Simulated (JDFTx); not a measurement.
System: ScB₂, space group P6/mmm (No. 191).

The given structure:
```yaml
crystal:
  lattice:
    - [3.15000, 0.00000, 0.00000]
    - [-1.57500, 2.72798, 0.00000]
    - [0.00000, 0.00000, 3.52000]
  atoms:
    - { symbol: Sc, position: [0.00000, 0.00000, 0.00000] }
    - { symbol: B, position: [0.66667, 0.33333, 0.50000] }
    - { symbol: B, position: [0.33333, 0.66667, 0.50000] }
```

How it was computed, with JDFTx 1.7.0 (patched build): plane-wave DFT, no spin polarisation; energies at scaled volumes of the given cell, shape and fractions fixed, counted from the fit's minimum, third-order Birch-Murnaghan fit. Level: PBE.

k mesh 10×10×8; occupations Fermi–Dirac; smearing width 0.05 eV; potentials PseudoDojo SR PBE 0.5 standard; wave cutoff 1061 eV; density cutoff 8490 eV.

What does the calculation give for the energy against volume? The volume takes the values 9.48, 9.68, 9.88, 10.08, 10.28, 10.49, 10.69 Å³/atom.

A third-order Birch–Murnaghan fit gives V0 = 10.04 Å³/atom, B0 = 192 GPa and B′ = 3.8. The energy is 20.39 meV/atom at volume 9.48 Å³/atom and 23.00 meV/atom at 10.69 Å³/atom; the lowest computed point is at volume 10.08 Å³/atom (0.13 meV/atom), in a single well.

| volume (Å³/atom) | energy (meV/atom) |
| --- | --- |
| 9.48 | 20.39 |
| 9.68 | 8.04 |
| 9.88 | 1.46 |
| 10.08 | 0.13 |
| 10.28 | 3.56 |
| 10.49 | 11.31 |
| 10.69 | 23.00 |

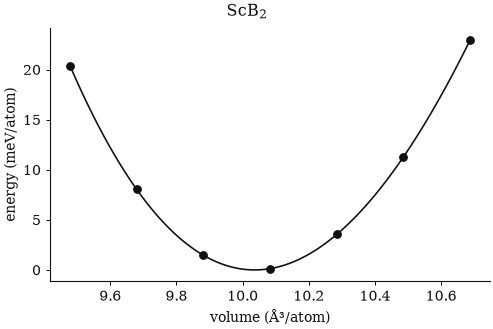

Limits of the calculation: shape and atomic fractions are frozen while scaling, which makes layered, chain and framework solids too stiff.
